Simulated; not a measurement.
## Run report: CdS, single-point calculation

System: CdS (slab, 6 atoms in the cell).
Method: DFT PBEsol, scalar-relativistic, plane waves, PAW, no spin polarisation.

The structure derives from an entry of the Crystallography Open Database. It belongs to a series of runs on one base structure; here: the film alone at its places in the stack. Figures and captions count atoms from 1; the log counts them from 0 in places.

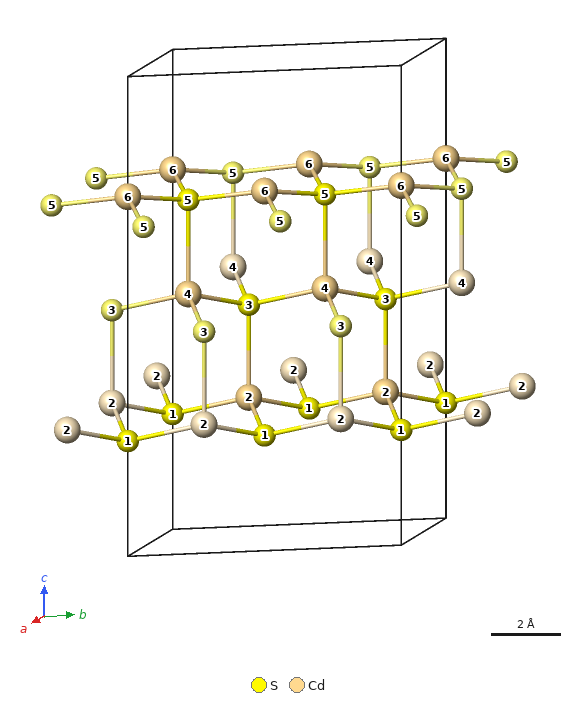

The structure (ball-and-stick view of the 1 × 2 repeat of the cell, with the vacuum cut short, seen slightly off an axis; neighbours outside the cell are drawn fainter; atoms are numbered from 1 in the order of the input). An atom can appear more than once, as a periodic image. Near neighbours in the periodic cell (some may lie outside the picture): S has 3 Cd at 2.43 Å; Cd has 4 S at 2.43 to 2.80 Å; S has 4 Cd at 2.38 to 2.80 Å; Cd has 3 S at 2.38 Å.

**Input**
```yaml
crystal:
  lattice:
    - [4.0583734772, 0.0, 0.0]
    - [-2.0291867386, 3.5146545293, 0.0]
    - [0.0, 0.0, 33.1526251003]
  atoms:
    - { symbol: S, position: [1.35503e-05, 2.71005e-05, 0.5639157853] }
    - { symbol: Cd, position: [0.3333502197, 0.6667004394, 0.5835371587] }
    - { symbol: S, position: [0.3333496395, 0.666699279, 0.6667582594] }
    - { symbol: Cd, position: [0.6666871072, 0.3333742144, 0.6861087344] }
    - { symbol: S, position: [0.6666764739, 0.3333529478, 0.7705213061] }
    - { symbol: Cd, position: [1.1654e-05, 2.3308e-05, 0.7831360443] }
basis:
  ecutwfc: 420
kpoints:
  mp_grid: { grid: [9, 9, 1] }
hamiltonian:
  xc: pbesol
scf:
  occupations: { method: gaussian, width: 0.05 }
output:
  forces: true
  stress: true
  eigenvalues: true
  write_density: true
  write_potential: true
  elf: true
  volumetric_format: npy
efield:
  axis: 3
  dipole_correction: true
  ramp_width: 0.04
```

Command:
```bash
dft run input.yaml --threads 4 --pin off --max-ram 10240MiB --backend cpu --events-out ev --progress --plain --runs-dir out
```

**Log**
```
Warning: at least one further symmetry operation maps every atom of the structure, as the run holds it, onto an atom to within 2.40e-5 (fractional), and is not used: no operation is sought that the atoms, as the run holds them, miss by more than 2.00e-5, twice crystal.symmetry.tolerance (1.0e-5). The run uses 2 unitary operations. The run imposes no operation that its atoms and lattice do not hold. Figures that only the operations left out would make equal are not made equal, and some can differ by far more than the structure misses those operations by: interpolated phonon frequencies and what the tetrahedron methods give by atom among them (crystal.symmetry.tolerance lists what is known). If the more symmetric structure is meant (of a frozen-density pass: in the run whose state it reads), write the positions to more decimals or symmetrise them. If the atoms are displaced on purpose, the operation is rightly left out
Warning: 2 further operations each map every atom onto an atom to within the bar at which the run's group was sought, crystal.symmetry.tolerance = 1.0e-5 (fractional) or twice it, and were not used: together with those that the run uses (2 unitary) they do not form a group (the best of them misses by 1.70e-5). An atom lies off a symmetric position by an amount comparable with the tolerance. The run imposes no operation that its atoms and lattice do not hold. Figures that only the operations left out would make equal are not made equal, and some can differ by far more than the structure misses those operations by: interpolated phonon frequencies and what the tetrahedron methods give by atom among them (crystal.symmetry.tolerance lists what is known). The run uses more k-points than the symmetric structure would need; if that structure is meant (of a frozen-density pass: in the run whose state it reads), write the positions to more decimals or symmetrise them, or raise the tolerance and check the reported number of operations
Engine: dft, x86_64-unknown-linux-gnu
Pseudopotentials: kind: paw
Pseudopotential: S, paw, valence charge 6, recommended cutoff 420 eV (normal), S.paw
Pseudopotential: Cd, paw, valence charge 20, recommended cutoff 420 eV (normal), Cd.paw
Functional definition: PBEsol
  exchange = pbesol_x
  correlation = pbesol_c
Crystal: 6 atoms, lattice volume = 472.882 Å³
Basis set: ecut = 420 eV, 9243 PW (Γ), exchange–correlation on 60×60×450 points (8 copies of the dense FFT grid, shifted against one another)
Bands: 47, of which v1, the nominal top of the filled ones, is band 39 counted from 1 (38 counted from 0)
Symmetry: 2 space group operations
k-points: 25 of 81 (time reversal used)
Non-local potential: S, projectors of the file, l = 0: 2, l = 1: 2, l = 2: 2
Non-local potential: Cd, projectors of the file, l = 0: 3, l = 1: 2, l = 2: 2, l = 3: 1
PAW form: soft (Blöchl's): semilocal exchange-correlation on the pseudo side does not see the compensation charge
PAW frozen core: S, regenerated for the run's functional, and the local potential with it (the file was generated under x = pbe(κ = 0.804, μ = 0.2195149727645171), c = pbe(β = 0.06672455060314922))
PAW frozen core: Cd, regenerated for the run's functional, and the local potential with it (the file was generated under x = pbe(κ = 0.804, μ = 0.2195149727645171), c = pbe(β = 0.06672455060314922))
PAW one-centre angular grid: S, 110 points (default); XC on 64 Gauss nodes
PAW one-centre angular grid: Cd, 590 points (default); XC on 64 Gauss nodes
Initial density: superposition of atomic densities (neutral atoms: chi_scale 0, normalization atom), corrected by the library's trained network
Initial wavefunctions: pseudopotential atomic-orbital guess
Functional: x = pbesol(κ = 0.804, μ = 0.12345679012345678), c = pbesol(β = 0.046)
SCF iter   1: F=—  HF=-27209.074166 eV  |F-HF|=—  |Δ(HF+E_count)|=         —  Δρ=3.13e-3  dr2=5.38e-1  ethr=1.77e-3  p=0.254 e·Å  D=9.71e-2 V/Å  ΔV_dip=-3.22 eV  dr2_dipole=1.88e-1  V_vac-E_F(+/−)=2.95/6.17 eV  ⟨swp⟩=10.5  Hψ=5994  notcnv=0  defer=21
efield: sawtooth ramp at fractional position 0.1535 (placed from the atoms, in the widest stretch of the axis that holds none; the zero of the levels goes with the place), width 0.0400; the density the first Hamiltonian is built on has a dipole p = 0.254 e·Å; the dipole correction subtracts the counter field D = 9.71e-2 V/Å, which shifts the + side's vacuum level by -3.22 eV against the − side's; the planar-averaged density in the ramp window peaks in size at 2.8e-7 e/Å³
preconditioner: auto → LDOS  [insulator: Δε(μ)=0.171 eV  Ē_g=10.766 eV  σ=0.050 eV  W_gap=0.50  n_scr=74 (ndim 8)  ℏωp=12.5 eV  f_vac=0.677  D(μ)=0.58/eV (n_scr^D=4)  ε∞_Penn≈2.4  β→1.0]
SCF iter   2: F=—  HF=-27209.106833 eV  |F-HF|=—  |Δ(HF+E_count)|=   3.27e-2  Δρ=3.68e-3  dr2=9.86e-1  ethr=6.90e-4  p=0.390 e·Å  D=1.49e-1 V/Å  ΔV_dip=-4.95 eV  dr2_dipole=3.40e-1  V_vac-E_F(+/−)=2.07/7.02 eV  ⟨swp⟩=3.7  Hψ=2137  notcnv=0  defer=76
SCF iter   3: F=—  HF=-27209.033132 eV  |F-HF|=—  |Δ(HF+E_count)|=   7.37e-2  Δρ=9.08e-4  dr2=4.98e-2  ethr=6.90e-4  p=0.323 e·Å  D=1.24e-1 V/Å  ΔV_dip=-4.10 eV  dr2_dipole=1.38e-2  V_vac-E_F(+/−)=2.51/6.61 eV  ⟨swp⟩=2.0  Hψ=1544  notcnv=0  defer=66
SCF iter   4: F=—  HF=-27209.032757 eV  |F-HF|=—  |Δ(HF+E_count)|=   3.75e-4  Δρ=1.11e-3  dr2=1.08e-1  ethr=6.39e-5  p=0.314 e·Å  D=1.20e-1 V/Å  ΔV_dip=-3.99 eV  dr2_dipole=3.48e-2  V_vac-E_F(+/−)=2.58/6.57 eV  ⟨swp⟩=2.0  Hψ=1279  notcnv=0  defer=66
SCF iter   5: F=—  HF=-27209.030292 eV  |F-HF|=—  |Δ(HF+E_count)|=   2.46e-3  Δρ=4.38e-4  dr2=1.46e-2  ethr=6.39e-5  p=0.323 e·Å  D=1.24e-1 V/Å  ΔV_dip=-4.10 eV  dr2_dipole=4.25e-3  V_vac-E_F(+/−)=2.53/6.62 eV  ⟨swp⟩=1.6  Hψ=1371  notcnv=0  defer=65
SCF iter   6: F=—  HF=-27209.029800 eV  |F-HF|=—  |Δ(HF+E_count)|=   4.92e-4  Δρ=1.38e-4  dr2=1.08e-3  ethr=1.87e-5  p=0.323 e·Å  D=1.24e-1 V/Å  ΔV_dip=-4.09 eV  dr2_dipole=3.34e-4  V_vac-E_F(+/−)=2.52/6.62 eV  ⟨swp⟩=1.0  Hψ=1128  notcnv=0  defer=65
SCF iter   7: F=—  HF=-27209.029751 eV  |F-HF|=—  |Δ(HF+E_count)|=   4.89e-5  Δρ=2.22e-5  dr2=7.28e-6  ethr=1.39e-6  p=0.323 e·Å  D=1.23e-1 V/Å  ΔV_dip=-4.09 eV  dr2_dipole=1.08e-6  V_vac-E_F(+/−)=2.52/6.61 eV  ⟨swp⟩=1.7  Hψ=1349  notcnv=0  defer=65
SCF iter   8: F=—  HF=-27209.029754 eV  |F-HF|=—  |Δ(HF+E_count)|=   2.80e-6  Δρ=1.26e-5  dr2=4.69e-6  ethr=9.33e-9  p=0.323 e·Å  D=1.23e-1 V/Å  ΔV_dip=-4.09 eV  dr2_dipole=1.16e-6  V_vac-E_F(+/−)=2.52/6.61 eV  ⟨swp⟩=2.1  Hψ=1753  notcnv=0  defer=65
SCF iter   9: F=—  HF=-27209.029754 eV  |F-HF|=—  |Δ(HF+E_count)|=   2.48e-7  Δρ=7.98e-6  dr2=3.19e-6  ethr=6.01e-9  p=0.323 e·Å  D=1.23e-1 V/Å  ΔV_dip=-4.09 eV  dr2_dipole=9.24e-7  V_vac-E_F(+/−)=2.52/6.61 eV  ⟨swp⟩=1.2  Hψ=1111  notcnv=0  defer=65
SCF iter  10: F=—  HF=-27209.029754 eV  |F-HF|=—  |Δ(HF+E_count)|=   1.22e-7  Δρ=2.89e-6  dr2=4.91e-7  ethr=4.10e-9  p=0.323 e·Å  D=1.24e-1 V/Å  ΔV_dip=-4.09 eV  dr2_dipole=1.33e-7  V_vac-E_F(+/−)=2.52/6.61 eV  ⟨swp⟩=1.0  Hψ=1104  notcnv=0  defer=65
SCF iter  11: F=-27209.029754 eV  HF=-27209.029754 eV  |F-HF|=2.24e-8  |Δ(HF+E_count)|=   4.13e-8  Δρ=6.60e-7  dr2=2.47e-8  ethr=1.28e-10  p=0.323 e·Å  D=1.24e-1 V/Å  ΔV_dip=-4.09 eV  dr2_dipole=8.85e-9  V_vac-E_F(+/−)=2.52/6.61 eV  ⟨swp⟩=19.8  Hψ=9534  notcnv=0
SCF 1 converged in 11 iterations: F = -27209.029754 eV  dr2 = 2.47e-8
  greatest PAW one-centre occupation: 1.000 electrons in one spin orbital (limit 2), on the Cd atom at site 5 (counted from 0), in its partial waves of l = 0
```

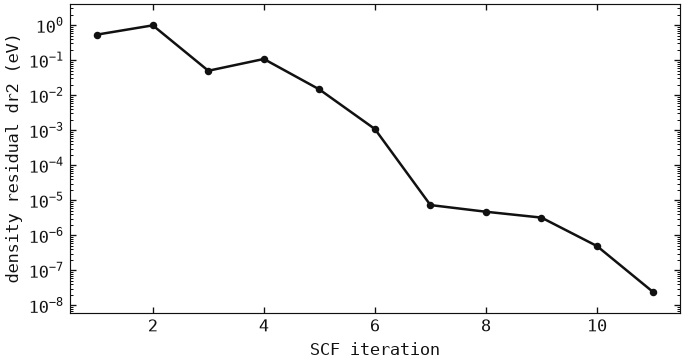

Convergence of the self-consistent field: density residual dr2 against the SCF iteration. The residual comes down, with one marked jump up, by a factor of about 2, at step 4.

```
WARN: The input density's exchange-correlation potential varies sharply where the density is thin. Do not read a vacuum level from v_tot or v_xc, or from such a field of the output density. On a cell that repeats whose density bears no net charge and no dipole along the vacuum's axis use v_es (v_loc + v_h of the components); under efield.dipole_correction with no amplitude use v_es + v_field, which holds any external_charges[].barrier, or the levels of the report's work_function block, which leave it out; under a non-zero efield.amplitude the vacuum is tilted and has no level; on a cell that repeats and bears such a dipole with no correction it is tilted too, and efield.dipole_correction with no amplitude gives each side of its ramp a level where efield: is served; in a cell that repeats whose density bears a net charge (total_charge, or a fill off its count) it is curved and has none; of a slab under crystal.periodic whose density bears no net charge use v_es, which has a level on each side, short of where the two are joined; of another it falls or rises all the way out and has none; of a slab beside external_charges read slab_vacuum_level instead, which it has where they leave it neutral. The grid or the basis barely resolves most such structure, and the values can differ between equally converged runs; as a rule a tighter scf.convergence.dr2_threshold does not remove it. Where the density itself ripples (under the LDA too) a higher basis.ecutwfc lessens it. The files hold the spikes' plane waves up to the density's cutoff. Files: v_tot and the like, and their columns of v_z.tsv (output.write_potential); v_xc and the like, and their columns of v_comp_z.tsv (output.write_potential_components); where files of the output density stand in their place, no point of their own thin density is over the threshold below, and this is of outcome.potential() and, of a run that writes arrays (npy), the arrays of these names. Measured: with its Gaussian average of σ = 0.25 Å subtracted twice, the exchange-correlation potential is over 0.1 eV at 1 of the grid points where the equally averaged density (valence and model cores) is under 1e-3 e/Å³, and 0.101 eV at the most among them, at an averaged density of 6.1e-8 e/Å³. See output.write_potential in the manual, Limitations
SCF converged after 11 iterations
Free energy (F): -27209.029754 eV
Harris-Foulkes:  -27209.029754 eV  (|F-HF|=2.24e-8)
Internal energy: -27209.026129 eV  (E = F + TS)
E sigma→0 (E₀):  -27209.027942 eV
Entropy (-TS):   -0.003625 eV (-0.604 meV/atom)
Fermi energy:    -0.648407 eV
Dipole field:    D = 0.123426 V/Å  (p = 0.322551 e·Å, saw-weighted, corrected)
Work function:   Φ+ = 2.5208 eV   Φ− = 6.6127 eV
Levels:          The Fermi level and band energies are counted from a zero that moves with the ramp; work functions are not
--- Per-component energies (eV) ---
  E_band       = -2205.966274
  E_kinetic    = 1836.403992
  E_local      = -119756.323940  (includes V_loc(G=0)·N_el)
  E_nonlocal   = 195.630931
  E_hartree    = 59038.872486
  E_xc         = -814.610195
  E_vxc        = -924.967688  (∫ρ·V_xc dr)
  E_paw        = -13793.386717  (= ΣΔE_a)
  E_vpaw       = -1632.338207  (= ΣTr[D̂ρ^β])
  E_aug_tail   = 0.000041  (compensation charges beyond the density's cutoff)
  E_efield     = 0.019906  (sawtooth field / dipole correction)
  E_vefield    = -2.119850  (∫n·V_field dr)
  E_ewald      = 46083.155641
  E_core_change = 1.211727  (= ΣΔE_core)
  E_smearing   = -0.003625  (= −TS)
  E_closure    = 0.000000  (closes the sum)
  Σ components = -27209.029754   (vs F -27209.029754, Δ=0.00e0)
--- Forces (eV/Å), atoms counted from 1 ---
  atom   1  S     -0.00000000     0.00017104     0.02213816
  atom   2  Cd     0.00000000    -0.00016929    -0.05744828
  atom   3  S     -0.00000000     0.00022557     0.03924251
  atom   4  Cd     0.00000000    -0.00023875    -0.01388760
  atom   5  S     -0.00000000     0.00014769     0.00967892
  atom   6  Cd     0.00000000    -0.00013606     0.00028973
  max |Σ_I F_I| component: 1.34e-5 eV/Å
--- Stress (GPa, compression-positive) ---
        1.641833       0.000000       0.000000
        0.000000       1.641364      -0.000097
        0.000000      -0.000097       0.036696
  P = ⅓ Tr σ = 1.1066 GPa (11.066 kbar)
--- Band table (eV; the first three rows and the last of 25) ---
  k-point 0: bands = ["-104.5415", "-103.1756", "-101.8165", "-65.7000", "-65.6144", "-65.6144", "-64.3152", "-64.2581", "-64.2581", "-62.9370", "-62.9043", "-62.9043", "-15.6643", "-14.0785", "-12.4995", "-11.2671", "-11.2671", "-10.5541", "-10.5541", "-10.4492", "-9.7801", "-9.7800", "-9.2354", "-9.2076", "-9.2076", "-8.3996", "-8.3996", "-7.8272", "-7.8271", "-7.8136", "-5.9305", "-3.9745", "-3.3079", "-3.3078", "-1.9783", "-1.9600", "-1.9599", "-1.0214", "-0.4688", "-0.4688", "0.5756", "1.0441", "2.0024", "2.0710", "2.8021", "3.6930", "3.6930"]
  k-point 1: bands = ["-104.5415", "-103.1756", "-101.8165", "-65.7000", "-65.6145", "-65.6144", "-64.3152", "-64.2581", "-64.2581", "-62.9370", "-62.9044", "-62.9043", "-15.6170", "-14.0361", "-12.4576", "-11.2423", "-11.2272", "-10.5881", "-10.5558", "-10.4152", "-9.7554", "-9.7478", "-9.2647", "-9.2077", "-9.1686", "-8.3741", "-8.3678", "-7.8640", "-7.8274", "-7.7666", "-5.8356", "-4.2126", "-3.7318", "-3.5166", "-2.6870", "-2.1327", "-1.6475", "-1.0952", "-0.6742", "-0.6394", "1.0860", "1.2013", "2.1694", "2.5536", "2.8915", "3.4170", "3.8994"]
  k-point 2: bands = ["-104.5415", "-103.1756", "-101.8165", "-65.7000", "-65.6147", "-65.6145", "-64.3151", "-64.2583", "-64.2581", "-62.9370", "-62.9046", "-62.9044", "-15.4967", "-13.9289", "-12.3521", "-11.1524", "-11.1228", "-10.6473", "-10.5585", "-10.3480", "-9.6712", "-9.6658", "-9.3035", "-9.2049", "-9.0946", "-8.2872", "-8.2868", "-7.9064", "-7.8250", "-7.6856", "-5.6823", "-5.3032", "-3.9981", "-3.8152", "-3.6735", "-2.5384", "-2.2249", "-1.3788", "-1.0402", "-0.1650", "1.3890", "1.7816", "2.4567", "3.0505", "3.2276", "3.4443", "3.7163"]
  k-point 24: bands = ["-104.5415", "-103.1756", "-101.8164", "-65.6999", "-65.6150", "-65.6146", "-64.3151", "-64.2586", "-64.2583", "-62.9370", "-62.9049", "-62.9046", "-15.3005", "-13.7563", "-12.1835", "-11.0054", "-10.8637", "-10.7055", "-10.5709", "-10.1670", "-9.5754", "-9.4392", "-9.3360", "-9.1993", "-8.8817", "-8.1944", "-8.0561", "-7.9423", "-7.8222", "-7.4456", "-6.7491", "-5.7411", "-5.2504", "-4.4199", "-4.1156", "-3.6740", "-2.7750", "-2.2480", "-1.1397", "0.4178", "1.9342", "2.5935", "3.2234", "3.5602", "3.5986", "4.1609", "4.3972"]
```

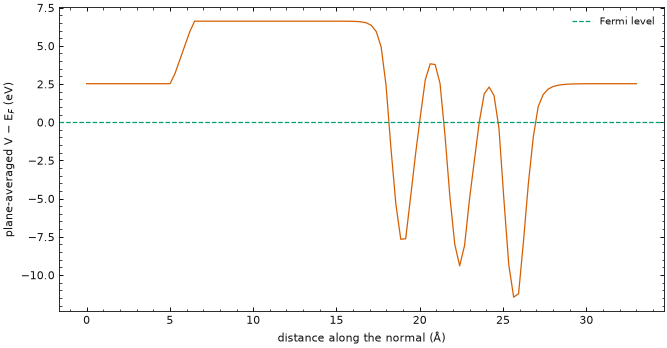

Plane average of the electrostatic potential energy of an electron across the cell, from the Fermi level. The vacuum level lies 2.52 eV above the Fermi level on the upper side and 6.61 eV on the lower.

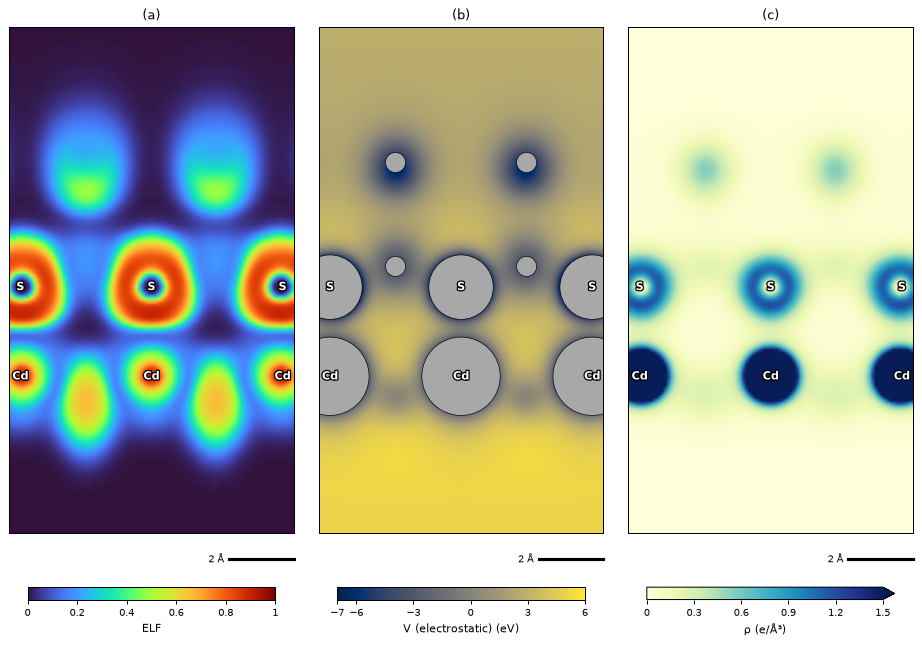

(a) ELF; (b) electrostatic potential (local pseudopotential plus Hartree) felt by an electron; (c) valence pseudo-density on the (11̄0) plane of the calculation cell, a cut from vacuum to vacuum. Grey discs, where drawn, cover atomic cores. Cd–S (2.76 Å): the density is about 0.26 e/Å³ at the midpoint; the ELF peaks at about 0.90 in the valence shell of S, 0.9 Å from its nucleus, and drops to about 0.10 between the two atoms (no shared pair; the contact is polar). The density dies away to nearly zero in the vacuum. The strong features right at Cd lie inside the PAW spheres (semicore, d or f shells) and say nothing about bonding. Core electrons are frozen (PAW), so the fields are smoothed inside the atomic spheres.

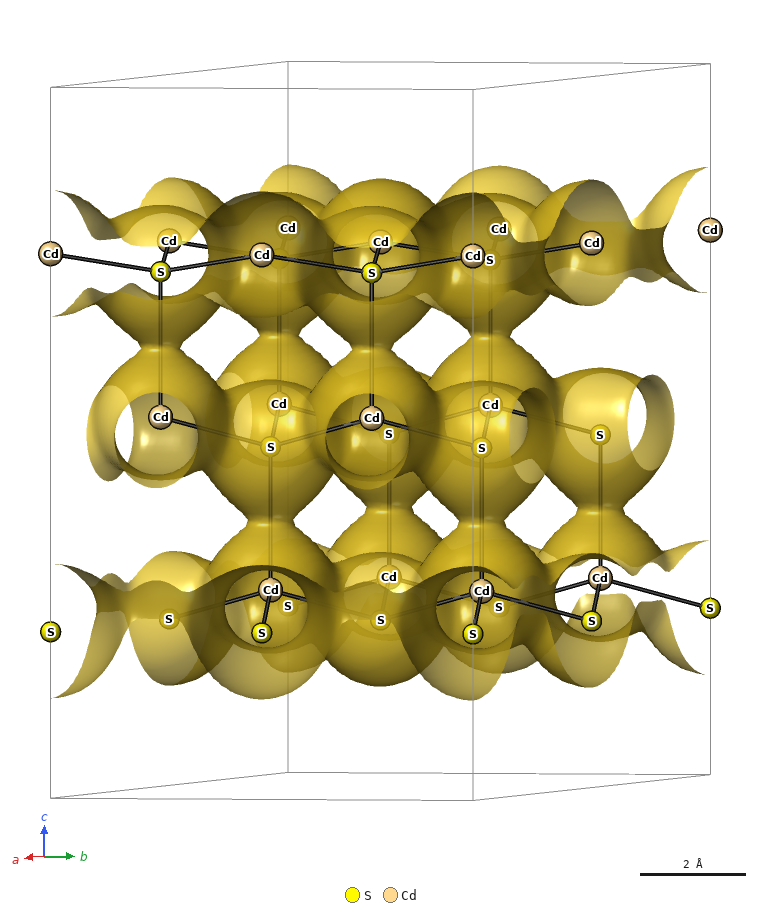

Isosurface of the valence electron density at 0.2 e/Å³ (yellow), seen at an oblique angle. Sticks mark near contacts. At this value the density is joined into sheets; it holds about 90 % of the electrons treated as valence (semicore included). On the grid the lowest density along these lines, outside the cores, is 0.55 e/Å³ (Cd–S, 2.38 Å), 0.51 e/Å³ (Cd–S, 2.43 Å) and 0.26 e/Å³ (Cd–S, 2.76 Å).

**Results in brief**

- outcome: converged
- electrons treated: 78
- free energy: −27209.0298 eV
- work function, top face: 2.52 eV
- work function, bottom face: 6.61 eV
- Fermi energy: −0.648 eV
- gap on the k-point mesh: none (metallic)
- work function (upper face): 2.52 eV
- largest force (length of the vector): 0.057 eV/Å
- hardware: 4 threads of Intel Xeon (Granite Rapids), 192 GiB of memory available, shared host
- wall time: 9.3 s (CPU time 35 s)
- peak memory: 1.1 GiB

**Notes**

Notes on the run: the exchange-correlation potential is rough where the density is thin.
